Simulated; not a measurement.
# Electron–phonon coupling in Zr

Zirconium (Zr), hexagonal, space group P6₃/mmc (No. 194); a = 3.232 Å and c = 5.179 Å. Computed with PBE: phonons by linear response on 4 × 4 × 2 wavevectors.

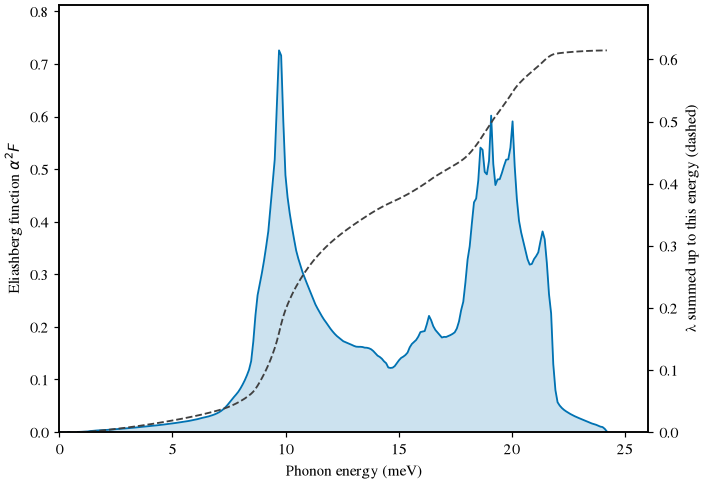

α²F counts the phonons at each energy, weighted by how strongly they scatter electrons at the Fermi level; λ is twice the integral of α²F(ω)/ω. The dashed line ends at λ = 0.61. Phonons under 12.1 meV supply half of it. The logarithmic mean of the phonon energies, weighted by the coupling, is 12.4 meV. With μ* = 0.1 for the Coulomb repulsion the Allen–Dynes formula turns these numbers into a superconducting transition near 4 K, an estimate that depends strongly on λ and μ*. The measured transition lies at 0.61 K.

Run time: 3.1 min on 16 threads of Arm Neoverse V2, shared host (DFPT phonons and electron-phonon coupling, PBE, Zr, 2 atoms, k-mesh 12×12×6, cutoff 789.1 eV, q-mesh 4×4×2).
